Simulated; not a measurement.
# BH4 (doublet): from Hartree-Fock to the top rungs at distance H1–H2 along a hydrogen transfer = 0.962 Å, cc-pVDZ

Aim: climb from Hartree-Fock through coupled cluster and multireference methods for BH4 (doublet) at one geometry and basis, and see what each rung misses.

Program: an electronic-structure code, Gaussian basis. Level of theory: cc-pVDZ, core rule «outside noble gas», up to 1 orbitals frozen. These are calculated values, not measurements.

Plan: UHF; CCSD(T) on ROHF; CCSD(T) on UHF; BCCD(T) on ROHF; CISD; CCSDT(Q) on ROHF; CCSDT(Q) on UHF; CCSDTQ on ROHF; CCSDTQ on UHF; CASSCF and MRCISD+Q, 3 electrons in 3 orbitals; CASSCF and NEVPT2, 3 electrons in 3 orbitals; CASSCF and MRCISD+Q, 7 electrons in 8 orbitals; CASSCF and NEVPT2, 7 electrons in 8 orbitals; Full CI.

2 further runs of the same task are left out: 2 for a known fault of the program.

## 1. The geometry

The geometry derives from fragments relaxed apart (PBE0/def2-TZVP) and kept rigid, so it is no stationary point. A hydrogen atom is moved between rigid fragments.

5 atoms, charge 0, spin multiplicity 2.

Atoms are counted from 1 here; the program's logs count them from 0.

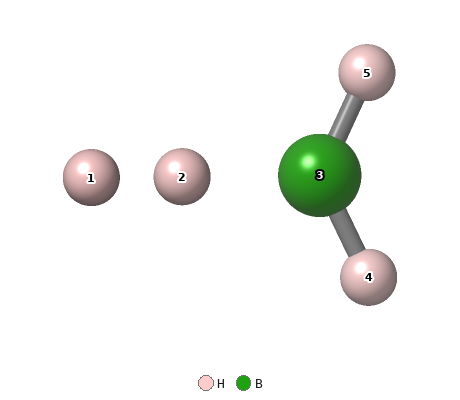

The geometry (hydrogen pink, boron green); atoms are numbered from 1 in the order of the file.

In the tables R marks a restricted open-shell determinant and U an unrestricted one; 'valence' is the active space of 7 electrons in 8 orbitals; 'pair' is the active space of 3 electrons in 3 orbitals; energies count from the table's Hartree-Fock row.

## 2. UHF

File in.yaml:

```yaml
crystal:
  periodic: [false, false, false]
  atoms:
    - {symbol: H, position_ang: [-2.226658, 0.000000, 0.000000]}
    - {symbol: H, position_ang: [-1.264658, 0.000000, 0.000000]}
    - {symbol: B, position_ang: [0.194342, 0.000000, 0.000000]}
    - {symbol: H, position_ang: [0.703415, 0.000000, 1.077008]}
    - {symbol: H, position_ang: [0.703416, 0.000000, -1.077008]}
basis:
  gaussian: {orbitals: cc-pVDZ}
magnetization: {spin_polarized: true, initial_magnetization: 1}
hamiltonian: {xc: hf}
output: {orbitals: {seedname: orbitals}}
```

Run with:

```bash
dft run in.yaml --threads 1 --pin off --events-out ev --progress --plain --max-ram 4096MiB --backend cpu
```

The log of the run:

```text
Functional definition: HF
  name "HF"
  cite "Fock, Z. Phys. 61, 126 (1930) doi:10.1007/BF01340294"
  parent pbe
  exchange = exact_x
  correlation = 0
303 factors; integrals over basis functions are off by at most 1.1e-3 eV
mean field evaluation 1: about -729.8659 eV, gradient 8.2e0 eV
mean field evaluation 2: about -729.8656 eV, gradient 8.2e0 eV
mean field evaluation 4: about -730.7076 eV, gradient 1.1e0 eV
mean field evaluation 8: about -730.7327 eV, gradient 2.0e-3 eV
mean field -730.73272736 eV, -26.8539324220 hartree, gradient 7.1e-6 eV, S^2 0.780038; 0 other end points of the search recorded, 0 dependent functions left out
reference -730.73272736 eV, -26.8539324220 hartree; 5, 4 occupied and 29, 30 virtual orbitals, 303 factors
Total energy: -730.73272736 eV, -26.8539324220 hartree
```

It took 0.12 s on 1 thread of AMD EPYC 7R13, shared host.

From the report: ⟨S²⟩ of the determinant 0.780 (pure doublet: 0.75).

## 3. CCSD(T) on ROHF

Changes to in.yaml since step 2:

```diff
@@ -10,4 +10,3 @@
   gaussian: {orbitals: cc-pVDZ}
-magnetization: {spin_polarized: true, initial_magnetization: 1}
-hamiltonian: {xc: hf}
-output: {orbitals: {seedname: orbitals}}
+magnetization: {spin_polarized: false, initial_magnetization: 1}
+correlation: {method: ccsd_t, electrons: outside_noble_gas}
```

The command is unchanged.

The log of the run, shortened:

```text
Functional definition: HF
  name "HF"
  cite "Fock, Z. Phys. 61, 126 (1930) doi:10.1007/BF01340294"
  parent pbe
[...]
303 factors; integrals over basis functions are off by at most 1.1e-3 eV
[...]
mean field -730.49184878 eV, -26.8450802975 hartree, gradient 7.8e-7 eV, S^2 0.750000; 3 other end points of the search recorded, 0 dependent functions left out
determinant -730.49184878 eV, -26.8450802975 hartree, with singles and doubles -734.25056336 eV, -26.9832105104 hartree
determinant -729.28780383 eV, -26.8008324618 hartree, with singles and doubles -733.22020127 eV, -26.9453454020 hartree
1 core orbitals not correlated: weight in the atoms' cores, before any rotation towards them, 1.000 or more for the frozen orbitals, at most 0.000 for the correlated occupied ones
reference -730.49184878 eV, -26.8450802975 hartree; 4, 3 occupied and 29, 30 virtual orbitals, 303 factors
second order -2.87708444 eV of doubles, -0.12281438 eV of singles
cycle   1  -3.75880969 eV  change   -9.5e-5 eV  update   1.9e-4
[...]
cycle   6  -3.75886190 eV  change   -3.5e-6 eV  update   7.9e-7
perturbative correction -0.06010067 eV, -0.0022086587 hartree
Total energy: -734.31081135 eV, -26.9854245832 hartree
```

Wall time 0.7 s (1 thread of AMD EPYC 7R13, shared host).

From the report: correlation -3.8190 eV; T1 0.022; largest double amplitude 0.05.

## 4. CCSD(T) on UHF

Changes to in.yaml since step 3:

```diff
@@ -10,3 +10,3 @@
   gaussian: {orbitals: cc-pVDZ}
-magnetization: {spin_polarized: false, initial_magnetization: 1}
+magnetization: {spin_polarized: true, initial_magnetization: 1}
 correlation: {method: ccsd_t, electrons: outside_noble_gas}
```

Launched as before.

The log of the run, shortened:

```text
Functional definition: HF
  name "HF"
  cite "Fock, Z. Phys. 61, 126 (1930) doi:10.1007/BF01340294"
  parent pbe
[...]
303 factors; integrals over basis functions are off by at most 1.1e-3 eV
[...]
mean field -730.73272736 eV, -26.8539324220 hartree, gradient 2.2e-6 eV, S^2 0.780039; 3 other end points of the search recorded, 0 dependent functions left out
determinant -730.73272736 eV, -26.8539324220 hartree, with singles and doubles -734.25470446 eV, -26.9833626931 hartree
determinant -729.39996374 eV, -26.8049542626 hartree, with singles and doubles -733.22197097 eV, -26.9454104375 hartree
1 core orbitals not correlated: weight in the atoms' cores, before any rotation towards them, 1.000 or more for the frozen orbitals, at most 0.000 for the correlated occupied ones
reference -730.73272736 eV, -26.8539324220 hartree; 4, 3 occupied and 29, 30 virtual orbitals, 303 factors
second order -2.73094379 eV of doubles, -0.00000000 eV of singles
cycle   1  -3.52204994 eV  change   -7.3e-5 eV  update   2.2e-4
[...]
cycle   6  -3.52210593 eV  change   -3.9e-6 eV  update   7.2e-7
perturbative correction -0.05559840 eV, -0.0020432036 hartree
Total energy: -734.31043169 eV, -26.9854106312 hartree
```

Run time: 0.7 s. Hardware: 1 thread of AMD EPYC 7R13, shared host.

From the report: ⟨S²⟩ of the determinant 0.780 (pure doublet: 0.75); correlation -3.5777 eV; T1 0.014; largest double amplitude 0.04.

## 5. BCCD(T) on ROHF

Changes to in.yaml since step 4:

```diff
@@ -10,3 +10,3 @@
   gaussian: {orbitals: cc-pVDZ}
-magnetization: {spin_polarized: true, initial_magnetization: 1}
-correlation: {method: ccsd_t, electrons: outside_noble_gas}
+magnetization: {spin_polarized: false, initial_magnetization: 1}
+correlation: {method: bccd_t, electrons: outside_noble_gas}
```

The command is unchanged.

The log of the run, shortened:

```text
Functional definition: HF
  name "HF"
  cite "Fock, Z. Phys. 61, 126 (1930) doi:10.1007/BF01340294"
  parent pbe
[...]
303 factors; integrals over basis functions are off by at most 1.1e-3 eV
[...]
mean field -730.49184878 eV, -26.8450802975 hartree, gradient 7.8e-7 eV, S^2 0.750000; 3 other end points of the search recorded, 0 dependent functions left out
determinant -730.49184878 eV, -26.8450802975 hartree, with singles and doubles -734.25056336 eV, -26.9832105104 hartree
determinant -729.28780383 eV, -26.8008324618 hartree, with singles and doubles -733.22020127 eV, -26.9453454020 hartree
1 core orbitals not correlated: weight in the atoms' cores, before any rotation towards them, 1.000 or more for the frozen orbitals, at most 0.000 for the correlated occupied ones
reference -730.49184878 eV, -26.8450802975 hartree; 4, 3 occupied and 29, 30 virtual orbitals, 303 factors
second order -2.87708444 eV of doubles, -0.12281438 eV of singles
cycle   1  -3.76326041 eV  change   -4.5e-3 eV  update   3.4e-3
[...]
cycle   8  -3.76082886 eV  change   -3.6e-6 eV  update   2.6e-6
perturbative correction -0.05785629 eV, -0.0021261794 hartree
Total energy: -734.31053393 eV, -26.9854143883 hartree
```

It took 0.91 s on 1 thread of AMD EPYC 7R13, shared host.

From the report: correlation -3.8187 eV; largest double amplitude 0.04.

## 6. CISD

Changes to in.yaml since step 5:

```diff
@@ -11,2 +11,2 @@
 magnetization: {spin_polarized: false, initial_magnetization: 1}
-correlation: {method: bccd_t, electrons: outside_noble_gas}
+correlation: {active_space: {ras: {orbitals: [3, 1, 29], electrons: 7, max_holes: 2, max_particles: 2}, fixed_orbitals: true}}
```

Same command.

The log of the run:

```text
Functional definition: HF
  name "HF"
  cite "Fock, Z. Phys. 61, 126 (1930) doi:10.1007/BF01340294"
  parent pbe
  exchange = exact_x
  correlation = 0
303 factors; integrals over basis functions are off by at most 1.1e-3 eV
mean field evaluation 1: about -729.8467 eV, gradient 9.5e0 eV
mean field evaluation 2: about -729.8465 eV, gradient 9.5e0 eV
mean field evaluation 4: about -730.4815 eV, gradient 7.5e-1 eV
mean field evaluation 8: about -730.4918 eV, gradient 2.9e-6 eV
mean field evaluation 16: about -729.2878 eV, gradient 2.7e-6 eV
mean field -730.49184878 eV, -26.8450802975 hartree, gradient 7.8e-7 eV, S^2 0.750000; 3 other end points of the search recorded, 0 dependent functions left out
reference -730.49184878 eV, -26.8450802975 hartree; 5, 4 occupied and 29, 30 virtual orbitals, 303 factors
state -734.10472140 eV, -26.9778509175 hartree
Total energy: -734.10472140 eV, -26.9778509175 hartree
```

Run time: 0.6 s. Hardware: 1 thread of AMD EPYC 7R13, shared host.

From the report: 6,194 determinants.

## 7. CCSDT(Q) on ROHF

Changes to in.yaml since step 6:

```diff
@@ -11,2 +11,2 @@
 magnetization: {spin_polarized: false, initial_magnetization: 1}
-correlation: {active_space: {ras: {orbitals: [3, 1, 29], electrons: 7, max_holes: 2, max_particles: 2}, fixed_orbitals: true}}
+correlation: {method: ccsdt_q, electrons: outside_noble_gas}
```

Same command.

The log of the run, shortened:

```text
Functional definition: HF
  name "HF"
  cite "Fock, Z. Phys. 61, 126 (1930) doi:10.1007/BF01340294"
  parent pbe
[...]
596 factors; integrals over basis functions are off by at most 2.4e-7 eV
[...]
mean field -730.49185092 eV, -26.8450803763 hartree, gradient 7.8e-7 eV, S^2 0.750000; 3 other end points of the search recorded, 0 dependent functions left out
determinant -730.49185092 eV, -26.8450803763 hartree, with singles and doubles -734.25055078 eV, -26.9832100482 hartree
determinant -729.28780642 eV, -26.8008325568 hartree, with singles and doubles -733.22019116 eV, -26.9453450307 hartree
1 core orbitals not correlated: weight in the atoms' cores, before any rotation towards them, 1.000 or more for the frozen orbitals, at most 0.000 for the correlated occupied ones
reference -730.49185092 eV, -26.8450803763 hartree; 4, 3 occupied and 29, 30 virtual orbitals, 596 factors
second order -2.87710170 eV of doubles, -0.12281431 eV of singles
cycle   1  -3.55911632 eV  change   -5.6e-1 eV  update   5.4e-2
[...]
cycle  13  -3.83345054 eV  change   -4.2e-8 eV  update   4.9e-7
perturbative correction -0.00158483 eV, -0.0000582413 hartree
Total energy: -734.32688629 eV, -26.9860153265 hartree
```

Wall time 4.5 s (1 thread of AMD EPYC 7R13, shared host).

From the report: correlation -3.8350 eV; T1 0.022; largest double amplitude 0.05.

## 8. CCSDT(Q) on UHF

Changes to in.yaml since step 7:

```diff
@@ -10,3 +10,3 @@
   gaussian: {orbitals: cc-pVDZ}
-magnetization: {spin_polarized: false, initial_magnetization: 1}
+magnetization: {spin_polarized: true, initial_magnetization: 1}
 correlation: {method: ccsdt_q, electrons: outside_noble_gas}
```

Launched as before.

The log of the run, shortened:

```text
Functional definition: HF
  name "HF"
  cite "Fock, Z. Phys. 61, 126 (1930) doi:10.1007/BF01340294"
  parent pbe
[...]
596 factors; integrals over basis functions are off by at most 2.4e-7 eV
[...]
mean field -730.73272930 eV, -26.8539324933 hartree, gradient 2.2e-6 eV, S^2 0.780038; 1 other end points of the search recorded, 0 dependent functions left out
determinant -730.73272930 eV, -26.8539324933 hartree, with singles and doubles -734.25469156 eV, -26.9833622192 hartree
determinant -729.39996642 eV, -26.8049543609 hartree, with singles and doubles -733.22196084 eV, -26.9454100650 hartree
1 core orbitals not correlated: weight in the atoms' cores, before any rotation towards them, 1.000 or more for the frozen orbitals, at most 0.000 for the correlated occupied ones
reference -730.73272930 eV, -26.8539324933 hartree; 4, 3 occupied and 29, 30 virtual orbitals, 596 factors
second order -2.73096032 eV of doubles, -0.00000000 eV of singles
cycle   1  -3.28646122 eV  change   -5.6e-1 eV  update   5.6e-2
[...]
cycle  14  -3.59278319 eV  change    5.8e-7 eV  update   2.2e-7
perturbative correction -0.00148567 eV, -0.0000545972 hartree
Total energy: -734.32699815 eV, -26.9860194374 hartree
```

Run time: 4.2 s. Hardware: 1 thread of AMD EPYC 7R13, shared host.

From the report: ⟨S²⟩ of the determinant 0.780 (pure doublet: 0.75); correlation -3.5943 eV; T1 0.014; largest double amplitude 0.05.

## 9. CCSDTQ on ROHF

Changes to in.yaml since step 8:

```diff
@@ -10,3 +10,3 @@
   gaussian: {orbitals: cc-pVDZ}
-magnetization: {spin_polarized: true, initial_magnetization: 1}
-correlation: {method: ccsdt_q, electrons: outside_noble_gas}
+magnetization: {spin_polarized: false, initial_magnetization: 1}
+correlation: {method: ccsdtq, electrons: outside_noble_gas}
```

Run with:

```bash
dft run in.yaml --threads 2 --pin off --events-out ev --progress --plain --max-ram 24576MiB --backend cuda --devices 0, --max-vram 18GiB
```

The log of the run, shortened:

```text
Functional definition: HF
  name "HF"
  cite "Fock, Z. Phys. 61, 126 (1930) doi:10.1007/BF01340294"
  parent pbe
[...]
596 factors; integrals over basis functions are off by at most 2.4e-7 eV
[...]
mean field -730.49185092 eV, -26.8450803763 hartree, gradient 7.8e-7 eV, S^2 0.750000; 3 other end points of the search recorded, 0 dependent functions left out
determinant -730.49185092 eV, -26.8450803763 hartree, with singles and doubles -734.25055020 eV, -26.9832100270 hartree
determinant -729.28780642 eV, -26.8008325568 hartree, with singles and doubles -733.22019007 eV, -26.9453449905 hartree
1 core orbitals not correlated: weight in the atoms' cores, before any rotation towards them, 1.000 or more for the frozen orbitals, at most 0.000 for the correlated occupied ones
reference -730.49185092 eV, -26.8450803763 hartree; 4, 3 occupied and 29, 30 virtual orbitals, 596 factors
second order -2.87710170 eV of doubles, -0.12281431 eV of singles
cycle   1  -3.55911748 eV  change   -5.6e-1 eV  update   5.4e-2
[...]
cycle  14  -3.83537165 eV  change    3.1e-7 eV  update   3.2e-7
Total energy: -734.32722258 eV, -26.9860276848 hartree
```

It took 19 s on 1 × H100 (card shared with other runs) with 2 threads of AMD EPYC 7R13, shared host; peak host memory 0.83 GiB.

From the report: correlation -3.8354 eV; T1 0.022; largest double amplitude 0.05.

## 10. CCSDTQ on UHF

Changes to in.yaml since step 9:

```diff
@@ -10,3 +10,3 @@
   gaussian: {orbitals: cc-pVDZ}
-magnetization: {spin_polarized: false, initial_magnetization: 1}
+magnetization: {spin_polarized: true, initial_magnetization: 1}
 correlation: {method: ccsdtq, electrons: outside_noble_gas}
```

Launched as before.

The log of the run, shortened:

```text
Functional definition: HF
  name "HF"
  cite "Fock, Z. Phys. 61, 126 (1930) doi:10.1007/BF01340294"
  parent pbe
[...]
596 factors; integrals over basis functions are off by at most 2.4e-7 eV
[...]
mean field -730.73272930 eV, -26.8539324933 hartree, gradient 2.2e-6 eV, S^2 0.780038; 1 other end points of the search recorded, 0 dependent functions left out
determinant -730.73272930 eV, -26.8539324933 hartree, with singles and doubles -734.25469099 eV, -26.9833621984 hartree
determinant -729.39996642 eV, -26.8049543609 hartree, with singles and doubles -733.22195988 eV, -26.9454100298 hartree
1 core orbitals not correlated: weight in the atoms' cores, before any rotation towards them, 1.000 or more for the frozen orbitals, at most 0.000 for the correlated occupied ones
reference -730.73272930 eV, -26.8539324933 hartree; 4, 3 occupied and 29, 30 virtual orbitals, 596 factors
second order -2.73096032 eV of doubles, -0.00000000 eV of singles
cycle   1  -3.28646229 eV  change   -5.6e-1 eV  update   5.6e-2
[...]
cycle  15  -3.59458961 eV  change    3.9e-7 eV  update   1.9e-7
Total energy: -734.32731891 eV, -26.9860312251 hartree
```

Run time: 30 s. Hardware: 1 × H100 (card shared with other runs) with 2 threads of AMD EPYC 7R13, shared host; peak host memory 0.82 GiB.

From the report: ⟨S²⟩ of the determinant 0.780 (pure doublet: 0.75); correlation -3.5946 eV; T1 0.014; largest double amplitude 0.05.

## 11. CASSCF and MRCISD+Q, 3 electrons in 3 orbitals

Changes to in.yaml since step 10:

```diff
@@ -10,3 +10,3 @@
   gaussian: {orbitals: cc-pVDZ}
-magnetization: {spin_polarized: true, initial_magnetization: 1}
-correlation: {method: ccsdtq, electrons: outside_noble_gas}
+magnetization: {spin_polarized: false, initial_magnetization: 1}
+correlation: {method: fic_mrcisd_q, electrons: outside_noble_gas, active_space: {window: {electrons: 3, orbitals: 3}}}
```

Run with:

```bash
dft run in.yaml --threads 1 --pin off --events-out ev --progress --plain --max-ram 4096MiB --backend cpu
```

The log of the run, shortened:

```text
Functional definition: HF
  name "HF"
  cite "Fock, Z. Phys. 61, 126 (1930) doi:10.1007/BF01340294"
  parent pbe
[...]
303 factors; integrals over basis functions are off by at most 1.1e-3 eV
[...]
mean field -730.49184878 eV, -26.8450802975 hartree, gradient 7.8e-7 eV, S^2 0.750000; 3 other end points of the search recorded, 0 dependent functions left out
reference -730.49184878 eV, -26.8450802975 hartree; 5, 4 occupied and 29, 30 virtual orbitals, 303 factors
state -731.16439720 eV, -26.8697959960 hartree
contracted CI cycle   1: correlation 0.00000000 eV, 0.0000000000 hartree, residual 1.39e1 eV
contracted CI cycle   2: correlation -2.91807258 eV, -0.1072371892 hartree, residual 2.23e0 eV
contracted CI cycle   3: correlation -2.99522202 eV, -0.1100723788 hartree, residual 5.11e-1 eV
contracted CI cycle   4: correlation -2.99962671 eV, -0.1102342484 hartree, residual 1.40e-1 eV
[...]
contracted CI cycle   4: correlation -3.27799175 eV, -0.1204639750 hartree, residual 1.80e-1 eV
contracted CI cycle   5: correlation -3.27858317 eV, -0.1204857091 hartree, residual 5.89e-2 eV
contracted CI cycle   6: correlation -3.27864478 eV, -0.1204879732 hartree, residual 2.39e-2 eV
contracted CI cycle   7: correlation -3.27865519 eV, -0.1204883558 hartree, residual 8.80e-3 eV
contracted CI cycle   8: correlation -3.27865661 eV, -0.1204884080 hartree, residual 3.10e-3 eV
contracted CI cycle   9: correlation -3.27865679 eV, -0.1204884148 hartree, residual 1.10e-3 eV
state -730.85151236 eV, -26.8582976901 hartree; corrected -734.34634973 eV, -26.9867305948 hartree
state -730.85151236 eV, -26.8582976901 hartree; corrected -734.34634973 eV, -26.9867305948 hartree
the orbitals are reached from a further start. From the first start the search ends at -731.16439680 eV, -26.8697959814 hartree
WARN: the results are in doubt because another end's mean lies 0.313 eV lower, and its corrected mean 0.013 eV higher
Total energy: -734.34634973 eV, -26.9867305948 hartree
In doubt: another end's mean lies 0.313 eV lower, and its corrected mean 0.013 eV higher
```

Wall time 0.67 s (1 thread of AMD EPYC 7R13, shared host).

From the report: 9 determinants; active occupations 1.98, 1.00, 0.02. The program marks this result as in doubt; its last lines say why.

## 12. CASSCF and NEVPT2, 3 electrons in 3 orbitals

Changes to in.yaml since step 11:

```diff
@@ -11,2 +11,2 @@
 magnetization: {spin_polarized: false, initial_magnetization: 1}
-correlation: {method: fic_mrcisd_q, electrons: outside_noble_gas, active_space: {window: {electrons: 3, orbitals: 3}}}
+correlation: {method: sc_nevpt2, electrons: outside_noble_gas, active_space: {window: {electrons: 3, orbitals: 3}}}
```

The command is unchanged.

The log of the run, shortened:

```text
Functional definition: HF
  name "HF"
  cite "Fock, Z. Phys. 61, 126 (1930) doi:10.1007/BF01340294"
  parent pbe
[...]
303 factors; integrals over basis functions are off by at most 1.1e-3 eV
[...]
mean field -730.49184878 eV, -26.8450802975 hartree, gradient 7.8e-7 eV, S^2 0.750000; 3 other end points of the search recorded, 0 dependent functions left out
reference -730.49184878 eV, -26.8450802975 hartree; 5, 4 occupied and 29, 30 virtual orbitals, 303 factors
state -731.16439720 eV, -26.8697959960 hartree
state -731.16439720 eV, -26.8697959960 hartree; corrected -733.55307422 eV, -26.9575782574 hartree
state -730.85151236 eV, -26.8582976901 hartree
state -730.85151236 eV, -26.8582976901 hartree; corrected -733.50354491 eV, -26.9557580890 hartree
state -731.16439720 eV, -26.8697959960 hartree; corrected -733.55307422 eV, -26.9575782574 hartree
Total energy: -733.55307422 eV, -26.9575782574 hartree
```

It took 0.39 s on 1 thread of AMD EPYC 7R13, shared host.

From the report: 9 determinants; active occupations 1.97, 1.00, 0.03.

(Part 1 of 2 ends here.)
